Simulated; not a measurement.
# H5OSbSi: single points with varied inputs

Aim: run H5OSbSi under a spread of inputs, and see what each costs and gives.

Method: the settings change from run to run; program: unnamed code, Gaussian basis.

## 1. The relaxed structure

The geometry comes from an earlier relaxation with PBE0-D4 in a triple-zeta def2 set; it is a stationary point, not always the lowest conformer. Sb takes a core potential in def2 sets; no spin-orbit term is included.

SMILES `[SiH3][O][SbH2]`, 8 atoms, charge 0, spin multiplicity 1.

Atoms are counted from 1 here; the program's logs count them from 0.

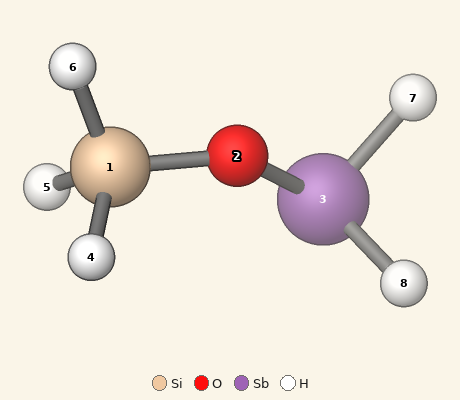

The structure; silicon light orange, oxygen red, antimony purple, hydrogen white; atoms are numbered from 1 in the order of the file.

Geometry (Å):

```mol
H5OSbSi
  3D, bonds by distance, orders not assigned

  8  7  0  0  0  0  0  0  0  0999 V2000
   -0.8776    1.0261   -0.3543 Si  0  0
    0.1082    0.0018    0.4501 O   0  0
    1.4169   -1.3334   -0.1528 Sb  0  0
   -2.2686    0.4982   -0.3922 H   0  0
   -0.4150    1.2166   -1.7604 H   0  0
   -0.8798    2.3415    0.3363 H   0  0
    2.3996   -1.1488    1.2388 H   0  0
    0.6084   -2.6590    0.5786 H   0  0
  1  2  8  0
  2  3  8  0
  1  4  8  0
  1  5  8  0
  1  6  8  0
  3  7  8  0
  3  8  8  0
M  END
```

## 2. PBEsol/def2-SVP

Set apart from the defaults: a grid of angular degree 23, a point charge of 2.00 e beside it, D3(BJ) with three-body dispersion.

Input file in.yaml:

```yaml
crystal:
  periodic: [false, false, false]
  atoms:
    - {symbol: Si, position_ang: [-0.877601, 1.026110, -0.354250]}
    - {symbol: O, position_ang: [0.108207, 0.001751, 0.450136]}
    - {symbol: Sb, position_ang: [1.416930, -1.333419, -0.152825]}
    - {symbol: H, position_ang: [-2.268582, 0.498217, -0.392203]}
    - {symbol: H, position_ang: [-0.414993, 1.216610, -1.760411]}
    - {symbol: H, position_ang: [-0.879753, 2.341484, 0.336346]}
    - {symbol: H, position_ang: [2.399635, -1.148813, 1.238787]}
    - {symbol: H, position_ang: [0.608355, -2.659042, 0.578619]}
basis:
  gaussian: {orbitals: def2-SVP, final_grid: {core_spheres: 8, valence_spheres: 7, degree: 23}, point_charges: [{charge: 2.00, position_ang: [5.460, 0.373, 0.183]}]}
hamiltonian: {xc: {name: PBEsol}, dispersion: d3bjatm}
```

On the command line:

```console
$ dft run in.yaml --threads 2 --pin off --events-out ev --progress --plain --max-ram 4352MiB
```

Output:

```text
Functional definition: PBEsol
  name "PBEsol"
  cite "Perdew et al., Phys. Rev. Lett. 100, 136406 (2008) doi:10.1103/PhysRevLett.100.136406"
  cite "Perdew, Burke & Ernzerhof, Phys. Rev. Lett. 77, 3865 (1996) doi:10.1103/PhysRevLett.77.3865"
  parent pbesol
  exchange = pbesol_x
  correlation = pbesol_c
945 factors; their error is unknown
mean field evaluation 1: about -16498.4644 eV, gradient 5.5e1 eV
mean field evaluation 2: about -16389.1050 eV, gradient 1.9e2 eV
mean field evaluation 4: about -16503.7712 eV, gradient 1.3e1 eV
mean field evaluation 8: about -16504.4094 eV, gradient 2.4e-1 eV
mean field evaluation 16: about -16504.3689 eV, gradient 8.2e-5 eV
mean field -16504.36893943 eV, -606.5243714610 hartree, gradient 8.2e-5 eV, S^2 0.000000; 0 other end points of the search recorded, 0 dependent functions left out
reference -16504.36897103 eV, -606.5243726224 hartree; 25, 25 occupied and 58, 58 virtual orbitals, 945 factors
Total energy: -16504.44066217 eV, -606.5270072230 hartree
```

Wall time 0.5 s (2 threads of Arm Neoverse V2, shared host).

## 3. wB97X-V/STO-3G

Changes to in.yaml since step 2:

```diff
@@ -12,3 +12,4 @@
 basis:
-  gaussian: {orbitals: def2-SVP, final_grid: {core_spheres: 8, valence_spheres: 7, degree: 23}, point_charges: [{charge: 2.00, position_ang: [5.460, 0.373, 0.183]}]}
-hamiltonian: {xc: {name: PBEsol}, dispersion: d3bjatm}
+  gaussian: {orbitals: STO-3G}
+hamiltonian: {xc: {name: wB97X-V}}
+output: {forces: true}
```

Same command.

Output:

```text
Functional definition: wB97X-V
  name "wB97X-V"
  cite "Mardirossian & Head-Gordon, Phys. Chem. Chem. Phys. 16, 9904 (2014) doi:10.1039/C3CP54374A"
  cite "Becke, J. Chem. Phys. 107, 8554 (1997) doi:10.1063/1.475007"
  cite "Vydrov & Van Voorhis, J. Chem. Phys. 133, 244103 (2010) doi:10.1063/1.3521275"
  parameter omega = 0.3/bohr
  parameter cx = 0.167
  parameter cx1 = 0.603
  parameter cx2 = 1.194
  parameter css0 = 0.556
  parameter css1 = -0.257
  parameter cos0 = 1.219
  parameter cos1 = -1.850
  parameter b = 6.0
  parameter c = 0.01
  exchange = spin_sum(e_x_unif_sr(omega)*poly(b97_u_x, 1 - cx, cx1, cx2)) + cx*exact_x_sr(omega) + exact_x_lr(omega)
  correlation = spin_sum(e_c_pw_same_spin*poly(b97_u_same, css0, css1))
      + integral(e_c_pw_opposite_spin*poly(b97_u_opposite, cos0, cos1)) + vv10(b, c)
513 factors; integrals over basis functions are off by at most 3.6e-5 eV
167 factors; integrals over basis functions are off by at most 2.2e-6 eV
mean field evaluation 1: about -180039.3947 eV, gradient 2.1e1 eV
mean field evaluation 2: about -180040.0802 eV, gradient 1.8e1 eV
mean field evaluation 4: about -180040.9904 eV, gradient 4.0e-1 eV
mean field evaluation 8: about -180040.9377 eV, gradient 1.7e-2 eV
mean field -180040.93773229 eV, -6616.3824255311 hartree, gradient 6.4e-5 eV, S^2 0.000000; 0 other end points of the search recorded, 0 dependent functions left out
the calculation of the forces begins
reference -180040.93773105 eV, -6616.3824254853 hartree; 39, 39 occupied and 7, 7 virtual orbitals, 513 factors
Total energy: -180040.93773105 eV, -6616.3824254853 hartree
Atom 0 at    -0.877601     1.026110    -0.354250 Å, force    -1.008185     1.181140    -1.840345 eV/Å
Atom 1 at     0.108207     0.001751     0.450136 Å, force     1.060663    -1.122581     1.445278 eV/Å
Atom 2 at     1.416930    -1.333419    -0.152825 Å, force    -0.310565    -0.248139     0.920944 eV/Å
Atom 3 at    -2.268582     0.498217    -0.392203 Å, force     0.918114     0.377003     0.058542 eV/Å
Atom 4 at    -0.414993     1.216610    -1.760411 Å, force    -0.476113     0.013775     0.955913 eV/Å
Atom 5 at    -0.879753     2.341484     0.336346 Å, force    -0.004436    -0.930014    -0.402201 eV/Å
Atom 6 at     2.399635    -1.148813     1.238787 Å, force    -0.527028     0.022117    -0.726565 eV/Å
Atom 7 at     0.608355    -2.659042     0.578619 Å, force     0.347550     0.706700    -0.411566 eV/Å
Dipole moment:     0.014650    -0.054551     0.016270 e Å
```

Run time: 3.4 s. Hardware: 2 threads of Arm Neoverse V2, shared host.

Largest force 2.408 eV/Å, dipole 0.28 D.

## 4. RPBE/STO-3G

Options: D3(BJ) dispersion, relativity set to none, the search for lower states set to light.

Changes to in.yaml since step 3:

```diff
@@ -13,3 +13,4 @@
   gaussian: {orbitals: STO-3G}
-hamiltonian: {xc: {name: wB97X-V}}
+hamiltonian: {xc: {name: RPBE}, dispersion: d3bj, pseudopotentials: {relativity: none}}
+scf: {lower_state_search: light}
 output: {forces: true}
```

Same command.

Output:

```text
Functional definition: RPBE
  name "RPBE"
  cite "Hammer, Hansen & Nørskov, Phys. Rev. B 59, 7413 (1999) doi:10.1103/PhysRevB.59.7413"
  cite "Perdew, Burke & Ernzerhof, Phys. Rev. Lett. 77, 3865 (1996) doi:10.1103/PhysRevLett.77.3865"
  parameter kappa = 0.804
  parameter beta = 0.06672455060314922
  exchange = rpbe_x(kappa = kappa, mu = beta*pi^2/3)
  correlation = pbe_c(beta = beta)
513 factors; integrals over basis functions are off by at most 3.6e-5 eV
mean field evaluation 1: about -180041.2252 eV, gradient 2.5e1 eV
mean field evaluation 2: about -180034.2698 eV, gradient 5.7e1 eV
mean field evaluation 4: about -180043.3061 eV, gradient 2.8e0 eV
mean field evaluation 8: about -180043.2547 eV, gradient 1.1e-1 eV
mean field -180043.25476453 eV, -6616.4675748954 hartree, gradient 4.0e-5 eV, S^2 0.000000; 0 other end points of the search recorded, 0 dependent functions left out
the calculation of the forces begins
reference -180043.25478600 eV, -6616.4675756842 hartree; 39, 39 occupied and 7, 7 virtual orbitals, 513 factors
Total energy: -180044.30897570 eV, -6616.5063164411 hartree
Atom 0 at    -0.877601     1.026110    -0.354250 Å, force    -0.848326     1.053393    -1.960764 eV/Å
Atom 1 at     0.108207     0.001751     0.450136 Å, force     0.983270    -1.058652     2.133231 eV/Å
Atom 2 at     1.416930    -1.333419    -0.152825 Å, force     0.004229    -0.132370    -0.306251 eV/Å
Atom 3 at    -2.268582     0.498217    -0.392203 Å, force     0.415265     0.208383     0.052268 eV/Å
Atom 4 at    -0.414993     1.216610    -1.760411 Å, force    -0.346917     0.105124     0.451958 eV/Å
Atom 5 at    -0.879753     2.341484     0.336346 Å, force    -0.009524    -0.498353    -0.146830 eV/Å
Atom 6 at     2.399635    -1.148813     1.238787 Å, force    -0.288321     0.048857    -0.180013 eV/Å
Atom 7 at     0.608355    -2.659042     0.578619 Å, force     0.090324     0.273617    -0.043599 eV/Å
Dipole moment:    -0.000686    -0.035444     0.046092 e Å
```

Run time: 0.85 s. Hardware: 2 threads of Arm Neoverse V2, shared host.

Largest force 2.576 eV/Å, dipole 0.28 D.

## 5. HSE06/def2-SVPD

Changes to in.yaml since step 4:

```diff
@@ -12,5 +12,4 @@
 basis:
-  gaussian: {orbitals: STO-3G}
-hamiltonian: {xc: {name: RPBE}, dispersion: d3bj, pseudopotentials: {relativity: none}}
-scf: {lower_state_search: light}
+  gaussian: {orbitals: def2-SVPD}
+hamiltonian: {xc: {name: HSE06}}
 output: {forces: true}
```

Launched as before.

Output:

```text
Functional definition: HSE06
  name "HSE06"
  cite "Heyd, Scuseria & Ernzerhof, J. Chem. Phys. 118, 8207 (2003) doi:10.1063/1.1564060"
  cite "Krukau, Vydrov, Izmaylov & Scuseria, J. Chem. Phys. 125, 224106 (2006) doi:10.1063/1.2404663"
  cite "Heyd & Scuseria, J. Chem. Phys. 120, 7274 (2004) doi:10.1063/1.1668634"
  cite "Ernzerhof & Perdew, J. Chem. Phys. 109, 3313 (1998) doi:10.1063/1.476928"
  cite "Perdew, Burke & Ernzerhof, Phys. Rev. Lett. 77, 3865 (1996) doi:10.1103/PhysRevLett.77.3865"
  parent pbe
  parameter a = 0.25
  parameter omega = 0.11/bohr
  # The whole range is PBE's own exchange, as in plane waves. The composition of these papers is wPBEh.
  exchange = pbe_x - a*pbe_x_sr(omega) + a*exact_x_sr(omega)
  correlation = pbe_c
1261 factors; integrals over basis functions are off by at most 8.3e-4 eV
155 factors; integrals over basis functions are off by at most 4.8e-7 eV
mean field evaluation 1: about -16528.8906 eV, gradient 5.4e1 eV
mean field evaluation 2: about -16491.4159 eV, gradient 1.4e2 eV
mean field evaluation 4: about -16534.1550 eV, gradient 3.7e0 eV
mean field evaluation 8: about -16534.2297 eV, gradient 1.3e-1 eV
mean field evaluation 16: about -16534.2297 eV, gradient 4.2e-5 eV
mean field -16534.22970452 eV, -607.6217343377 hartree, gradient 4.2e-5 eV, S^2 0.000000; 0 other end points of the search recorded, 0 dependent functions left out
the calculation of the forces begins
reference -16534.22975089 eV, -607.6217360418 hartree; 25, 25 occupied and 94, 94 virtual orbitals, 1261 factors
Total energy: -16534.22975089 eV, -607.6217360418 hartree
Atom 0 at    -0.877601     1.026110    -0.354250 Å, force    -0.546435     0.565428    -0.422619 eV/Å
Atom 1 at     0.108207     0.001751     0.450136 Å, force     0.060821    -0.070308     0.717814 eV/Å
Atom 2 at     1.416930    -1.333419    -0.152825 Å, force     0.557048    -0.511572    -0.369786 eV/Å
Atom 3 at    -2.268582     0.498217    -0.392203 Å, force    -0.124011    -0.048808    -0.000963 eV/Å
Atom 4 at    -0.414993     1.216610    -1.760411 Å, force     0.043263     0.016730    -0.121552 eV/Å
Atom 5 at    -0.879753     2.341484     0.336346 Å, force     0.000035     0.116126     0.065276 eV/Å
Atom 6 at     2.399635    -1.148813     1.238787 Å, force     0.050265     0.003903     0.081987 eV/Å
Atom 7 at     0.608355    -2.659042     0.578619 Å, force    -0.040987    -0.071499     0.049844 eV/Å
Dipole moment:     0.229320    -0.215743    -0.153424 e Å
```

It took 2.8 s on 2 threads of Arm Neoverse V2, shared host.

Largest force 0.893 eV/Å, dipole 1.68 D.

## 6. LC-wPBE/ANO-RCC-VTZP

Options: charge +1, multiplicity 2, the search for lower states set to full.

Changes to in.yaml since step 5:

```diff
@@ -12,4 +12,6 @@
 basis:
-  gaussian: {orbitals: def2-SVPD}
-hamiltonian: {xc: {name: HSE06}}
-output: {forces: true}
+  gaussian: {orbitals: ANO-RCC-VTZP}
+total_charge: 1
+magnetization: {spin_polarized: true, initial_magnetization: 1}
+hamiltonian: {xc: {name: LC-wPBE}}
+scf: {lower_state_search: full}
```

Launched as before.

Output:

```text
Functional definition: LC-wPBE
  name "LC-wPBE"
  cite "Vydrov & Scuseria, J. Chem. Phys. 125, 234109 (2006) doi:10.1063/1.2409292"
  cite "Heyd & Scuseria, J. Chem. Phys. 120, 7274 (2004) doi:10.1063/1.1668634"
  cite "Ernzerhof & Perdew, J. Chem. Phys. 109, 3313 (1998) doi:10.1063/1.476928"
  cite "Perdew, Burke & Ernzerhof, Phys. Rev. Lett. 77, 3865 (1996) doi:10.1103/PhysRevLett.77.3865"
  parent pbe
  parameter omega = 0.4/bohr
  exchange = pbe_x_sr(omega) + exact_x_lr(omega)
  correlation = pbe_c
1502 factors; their error is unknown
479 factors; integrals over basis functions are off by at most 3.8e-5 eV
mean field evaluation 1: about -186337.3548 eV, gradient 6.3e1 eV
mean field evaluation 2: about -186280.7268 eV, gradient 1.2e2 eV
mean field evaluation 4: about -186350.9342 eV, gradient 4.2e0 eV
mean field evaluation 8: about -186351.0436 eV, gradient 2.4e-1 eV
mean field evaluation 16: about -186351.0177 eV, gradient 4.1e-3 eV
mean field evaluation 32: about -186350.0859 eV, gradient 8.2e0 eV
mean field evaluation 64: about -186351.0449 eV, gradient 2.3e-1 eV
mean field evaluation 96: about -186350.4324 eV, gradient 1.1e0 eV
mean field evaluation 128: about -186351.0177 eV, gradient 2.9e-4 eV
mean field -186351.01769572 eV, -6848.2735870610 hartree, gradient 3.5e-5 eV, S^2 0.762317; 7 other end points of the search recorded, 0 dependent functions left out
reference -186351.01769583 eV, -6848.2735870654 hartree; 39, 38 occupied and 163, 164 virtual orbitals, 1502 factors
Total energy: -186351.01769583 eV, -6848.2735870654 hartree
Relativity: scalar
```

It took 47 s on 2 threads of Arm Neoverse V2, shared host; peak memory 1.1 GiB.

⟨S²⟩ 0.762.

[end of part 1 of 2]
